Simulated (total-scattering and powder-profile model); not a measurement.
# LiV₂O₄: how vibrations blur the distances

LiV₂O₄ in the monoclinic space group P2/m, a = 5.036 Å, b = 3.021 Å, c = 5.282 Å and β = 109.1° (computed by DFT). G(r) was computed for X-rays from the same positions with three strengths of thermal motion, and cut at Q = 18 Å⁻¹.

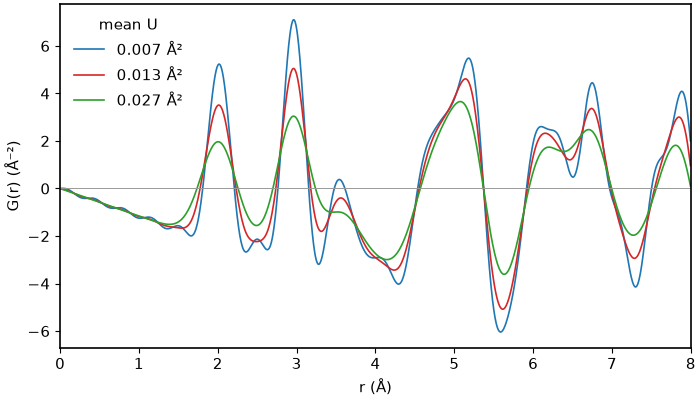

The highest peak shown, at 2.96 Å, sinks from 7.1 to 3.0 Å⁻² as the mean square displacement of the atoms (along one direction) goes from 0.007 to 0.027 Å². A pair's distance spreads by the displacements of both atoms, so its peak has the variance Uᵢ + Uⱼ; the number of pairs, and with it the area, stays. In this model the atoms move independently. Real neighbours move partly together, which keeps the first peaks sharper. The structure is taken as given: this run doesn't tell whether it is the form that the compound takes at room conditions.
